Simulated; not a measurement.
**Run report: CdSe, single-point calculation**

System: CdSe (P6₃mc, 4 atoms in the cell).
Method: DFT, PBE, plane waves, PAW, no spin polarisation.

The structure derives from an entry of the Crystallography Open Database.

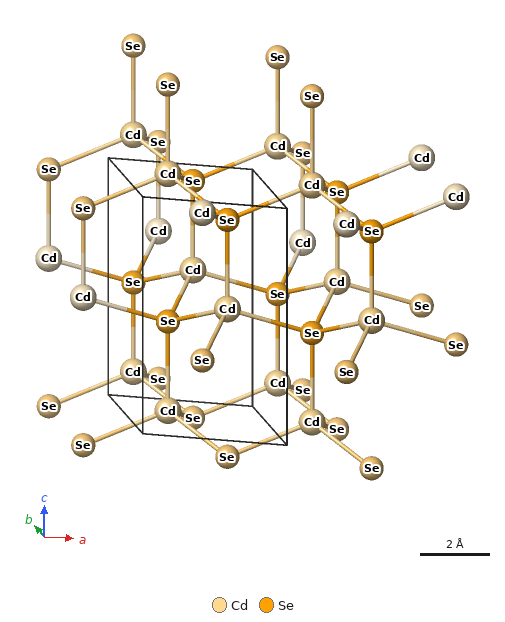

The structure as given in the input (ball-and-stick view of the cell of the calculation, repeated 2 × 2 × 1, seen slightly off an axis; neighbours outside the cell are drawn fainter).

**Key numbers**

```tsv
quantity	value
outcome	converged
space group (tolerance 0.01 Å)	P6₃mc (186)
electrons treated	72
free energy	−27443.4226 eV
Fermi energy	6.692 eV
gap on the k-point mesh	0.56 eV
gap on the band path	0.56 eV
pressure	0.00 GPa
largest force (length of the vector)	0.001 eV/Å
hardware	1 thread of AMD EPYC (Zen 3), 192 GiB of memory available, shared host
wall time	89 s
peak memory	0.5 GiB
```

**Notes**

These settings are looser than, or depart from, a standard set-up, so the numbers are not reference values for this system. The program warns: the cutoff is below the recommended one.

**The input**
```yaml
crystal:
  lattice:
    - [4.3791246692, 0.0, 0.0]
    - [-2.1895623346, 3.7924332099, 0.0]
    - [0.0, 0.0, 7.146600434]
  atoms:
    - { symbol: Cd, position: [0.3333333333, 0.6666666667, 0.0044394536] }
    - { symbol: Cd, position: [0.6666666667, 0.3333333333, 0.5044394536] }
    - { symbol: Se, position: [0.3333333333, 0.6666666667, 0.3805605464] }
    - { symbol: Se, position: [0.6666666667, 0.3333333333, 0.8805605464] }
basis:
  ecutwfc: 240.0
kpoints:
  mp_grid: { grid: [9, 9, 6] }
  band_path:
    path:
      - [[0.0, 0.0, 0.0], [0.5, 0.0, 0.0], [0.33333333, 0.33333333, 0.0], [0.0, 0.0, 0.0], [0.0, 0.0, 0.5], [0.5, 0.0, 0.5], [0.33333333, 0.33333333, 0.5], [0.0, 0.0, 0.5]]
      - [[0.5, 0.0, 0.5], [0.5, 0.0, 0.0]]
      - [[0.33333333, 0.33333333, 0.5], [0.33333333, 0.33333333, 0.0]]
    npoints: 14
hamiltonian:
  xc: pbe
scf:
  occupations: { method: fixed }
  n_extra_bands: 10
output:
  forces: true
  stress: true
  eigenvalues: true
  populations: true
  dos: { projected: true, de: 0.02, nscf_kmesh: { grid: [14, 14, 9] } }
  bader: true
  write_density: true
  write_potential: true
  elf: true
  volumetric_format: npy
```

Run as:
```bash
dft run input.yaml --threads 1 --pin off --max-ram 2560MiB --backend cpu --events-out ev --progress --plain --runs-dir out
```

**Output**
```
Warning: basis.ecutwfc = 240 eV is below the records' recommended 420 eV, and the density's cutoff is lower with it unless basis.ecutrho_ratio is high enough to keep the records' density cutoff: compare with a run at a higher cutoff
scf.n_extra_bands = 10 over 36 filled bands (N_el = 72.0): the run solves 46 bands
Engine: dft, x86_64-unknown-linux-gnu
Pseudopotentials: kind: paw
Pseudopotential: Cd, paw, valence charge 20, recommended cutoff 420 eV (normal), Cd.paw
Pseudopotential: Se, paw, valence charge 16, recommended cutoff 420 eV (normal), Se.paw
Functional definition: PBE
  parameter kappa = 0.804
  parameter beta = 0.06672455060314922
  exchange = pbe_x(kappa = kappa, mu = beta*pi^2/3)
  correlation = pbe_c(beta = beta)
Crystal: 4 atoms, lattice volume = 118.687 Å³
Basis set: ecut = 240 eV, 1003 PW (Γ), exchange–correlation on 48×48×80 points (8 copies of the dense FFT grid, shifted against one another)
Bands: 46, of which v1, the nominal top of the filled ones, is band 36 counted from 1 (35 counted from 0)
Symmetry: 12 space group operations
Space group: P63mc (ITA 186), of the structure as read, at distance tolerance 4.9e-5 Å
k-points: 48 of 486 (time reversal used)
Non-local potential: Cd, projectors of the file, l = 0: 3, l = 1: 2, l = 2: 2, l = 3: 1
Non-local potential: Se, projectors of the file, l = 0: 2, l = 1: 2, l = 2: 3, l = 3: 1
PAW form: soft (Blöchl's): semilocal exchange-correlation on the pseudo side does not see the compensation charge
PAW one-centre angular grid: Cd, 590 points (default); XC on 64 Gauss nodes
PAW one-centre angular grid: Se, 590 points (default); XC on 64 Gauss nodes
Initial density: superposition of atomic densities (neutral atoms: chi_scale 0, normalization atom), corrected by the library's trained network
Initial wavefunctions: pseudopotential atomic-orbital guess
Functional: x = pbe(κ = 0.804, μ = 0.2195149727645171), c = pbe(β = 0.06672455060314922)
SCF iter   1: F=—  HF=-27443.842792 eV  |F-HF|=—  |Δ(HF+E_count)|=         —  Δρ=3.17e-2  dr2=4.73e-1  ethr=1.77e-3  ⟨swp⟩=4.0  Hψ=6660  notcnv=0  defer=382
preconditioner: auto → Resta (q_TF=auto, 2.510 Å⁻¹)  ε∞=3.6  [insulator: Δε(μ)=0.500 eV  Ē_g=12.626 eV  n_scr=34 (ndim 8)  ℏωp=20.5 eV  f_vac=0.221  ε∞_Penn≈3.6]
SCF iter   2: F=—  HF=-27443.433206 eV  |F-HF|=—  |Δ(HF+E_count)|=   4.10e-1  Δρ=8.96e-3  dr2=2.88e-2  ethr=6.57e-4  ⟨swp⟩=2.2  Hψ=4425  notcnv=0  defer=379
SCF iter   3: F=—  HF=-27443.423624 eV  |F-HF|=—  |Δ(HF+E_count)|=   9.58e-3  Δρ=3.29e-3  dr2=7.80e-3  ethr=4.00e-5  ⟨swp⟩=2.0  Hψ=3896  notcnv=0  defer=383
SCF iter   4: F=—  HF=-27443.422691 eV  |F-HF|=—  |Δ(HF+E_count)|=   9.33e-4  Δρ=2.70e-4  dr2=4.60e-5  ethr=1.08e-5  ⟨swp⟩=2.0  Hψ=3009  notcnv=0  defer=383
SCF iter   5: F=—  HF=-27443.422618 eV  |F-HF|=—  |Δ(HF+E_count)|=   7.24e-5  Δρ=9.98e-5  dr2=1.23e-5  ethr=6.38e-8  ⟨swp⟩=2.0  Hψ=3433  notcnv=0  defer=154
SCF iter   6: F=—  HF=-27443.422617 eV  |F-HF|=—  |Δ(HF+E_count)|=   1.58e-6  Δρ=1.75e-5  dr2=7.75e-7  ethr=1.70e-8  ⟨swp⟩=2.0  Hψ=3419  notcnv=0  defer=161
SCF iter   7: F=—  HF=-27443.422618 eV  |F-HF|=—  |Δ(HF+E_count)|=   1.22e-6  Δρ=6.95e-6  dr2=1.09e-7  ethr=1.39e-10  ⟨swp⟩=13.4  Hψ=14534  notcnv=0
SCF iter   8: F=-27443.422618 eV  HF=-27443.422618 eV  |F-HF|=7.41e-9  |Δ(HF+E_count)|=   2.50e-7  Δρ=1.44e-6  dr2=3.14e-9  ethr=1.39e-10  ⟨swp⟩=8.8  Hψ=11692  notcnv=0
SCF 1 converged in 8 iterations: F = -27443.422618 eV  dr2 = 3.14e-9
  greatest PAW one-centre occupation: 1.024 electrons in one spin orbital (limit 2), on the Cd atom at site 1 (counted from 0), in its partial waves of l = 2
```

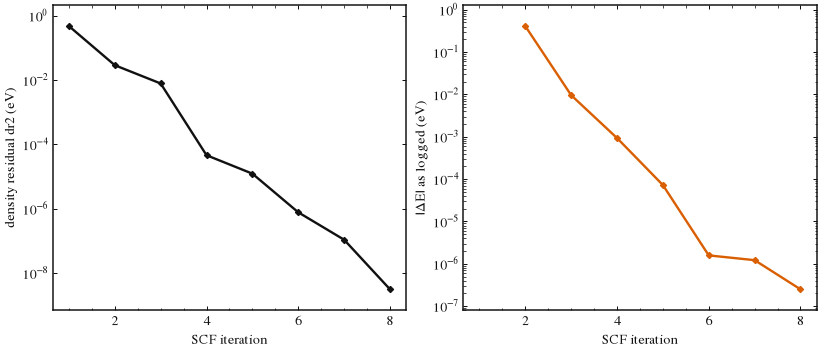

Convergence of the self-consistent field: density residual dr2 and size of the energy change against the SCF iteration. The residual falls at every step.

```
NSCF: frozen V_eff on 129 k-points
NSCF: frozen V_eff on 120 k-points
SCF converged after 8 iterations
Free energy (F): -27443.422618 eV
Harris-Foulkes:  -27443.422618 eV  (|F-HF|=7.41e-9)
Internal energy: -27443.422618 eV  (E = F + TS)
E sigma→0 (E₀):  -27443.422618 eV
Fermi energy:    6.691765 eV
--- Per-component energies (eV) ---
  E_band       = -1867.801302
  E_kinetic    = 1279.029947
  E_local      = -13015.229036  (includes V_loc(G=0)·N_el)
  E_nonlocal   = -1122.488246
  E_hartree    = 6170.504873
  E_xc         = -567.399562
  E_vxc        = -646.559725  (∫ρ·V_xc dr)
  E_paw        = -12011.464320  (= ΣΔE_a)
  E_vpaw       = -703.522677  (= ΣTr[D̂ρ^β])
  E_aug_tail   = -0.043926  (compensation charges beyond the density's cutoff)
  E_ewald      = -8176.332349
  E_smearing   = -0.000000  (= −TS)
  E_closure    = -0.000000  (closes the sum)
  Σ components = -27443.422618   (vs F -27443.422618, Δ=0.00e0)
--- Forces (eV/Å), atoms counted from 1 ---
  atom   1  Cd     0.00000000    -0.00000000    -0.00099584
  atom   2  Cd    -0.00000000     0.00000000    -0.00099584
  atom   3  Se    -0.00000000    -0.00000000     0.00099427
  atom   4  Se    -0.00000000     0.00000000     0.00099427
  max |Σ_I F_I| component: 3.13e-6 eV/Å
--- Stress (GPa, compression-positive) ---
        0.004565       0.000000       0.000000
        0.000000       0.004565       0.000000
        0.000000       0.000000      -0.002993
  P = ⅓ Tr σ = 0.0020 GPa (0.020 kbar)
--- Band table (eV; the first three rows and the last of 48) ---
  k-point 0: bands = ["-95.8267", "-95.8131", "-56.7018", "-56.7018", "-56.6920", "-56.6757", "-56.6729", "-56.6729", "-40.9607", "-40.9607", "-40.9564", "-40.9510", "-40.9499", "-40.9499", "-40.9350", "-40.9350", "-40.9205", "-40.9205", "-5.6136", "-5.2939", "-1.3413", "-1.2946", "-1.2946", "-1.2915", "-1.2915", "-1.0430", "-1.0430", "-0.9188", "-0.9188", "-0.7643", "2.6594", "6.0116", "6.0116", "6.6452", "6.6918", "6.6918", "7.2488", "8.8730", "12.6689", "12.6689", "12.9385", "13.7776", "13.7776", "14.1898", "15.9573", "16.1340"]
  k-point 1: bands = ["-95.8304", "-95.8154", "-56.7081", "-56.7081", "-56.6972", "-56.6801", "-56.6801", "-56.6769", "-40.9657", "-40.9657", "-40.9610", "-40.9610", "-40.9560", "-40.9431", "-40.9381", "-40.9381", "-40.9284", "-40.9284", "-5.5923", "-5.3151", "-1.3204", "-1.3146", "-1.3146", "-1.3119", "-1.3119", "-1.0615", "-1.0615", "-0.9490", "-0.9490", "-0.8075", "2.8669", "5.9529", "6.0522", "6.0522", "6.6379", "6.6379", "7.9032", "8.9133", "12.6815", "12.7011", "12.7011", "13.6381", "13.6381", "13.8565", "16.0006", "16.3306"]
  k-point 2: bands = ["-95.8306", "-95.8190", "-56.7075", "-56.7075", "-56.6999", "-56.6888", "-56.6888", "-56.6768", "-40.9682", "-40.9662", "-40.9662", "-40.9561", "-40.9561", "-40.9455", "-40.9455", "-40.9402", "-40.9339", "-40.9339", "-5.5338", "-5.3724", "-1.3261", "-1.3261", "-1.3128", "-1.3128", "-1.3007", "-1.0464", "-1.0464", "-0.9778", "-0.9778", "-0.9573", "3.4174", "5.0385", "6.1668", "6.1668", "6.5049", "6.5049", "8.6175", "8.9984", "12.3557", "12.8255", "12.8255", "13.1412", "13.3387", "13.3387", "16.2284", "16.9246"]
  k-point 47: bands = ["-95.8224", "-95.8224", "-56.7008", "-56.7008", "-56.6851", "-56.6851", "-56.6850", "-56.6850", "-40.9616", "-40.9616", "-40.9510", "-40.9510", "-40.9436", "-40.9436", "-40.9395", "-40.9395", "-40.9384", "-40.9384", "-5.2190", "-5.2190", "-1.2086", "-1.2086", "-1.1901", "-1.1901", "-1.0334", "-1.0334", "-1.0220", "-1.0220", "-0.6509", "-0.6509", "2.8723", "2.8723", "4.5018", "4.5018", "5.6940", "5.6940", "10.3968", "10.3968", "12.5404", "12.5404", "12.8477", "12.8477", "15.4081", "15.4081", "15.5916", "15.5916"]
--- Löwdin populations: 4 sites ---
  site symbol       q [e]
     0     Cd     18.7772
     1     Cd     18.7772
     2     Se     17.0361
     3     Se     17.0361
  spilling = 0.005186 (of n_electrons = 72.000000)
--- Bader charges: 4 sites ---
  site symbol  charge [e]  shift [e]
     0     Cd      0.8067     0.0002
     1     Cd      0.8066     0.0002
     2     Se     -0.8066     0.0002
     3     Se     -0.8067     0.0002
  estimated error of the sums over rays = 3.0e-4 e
```
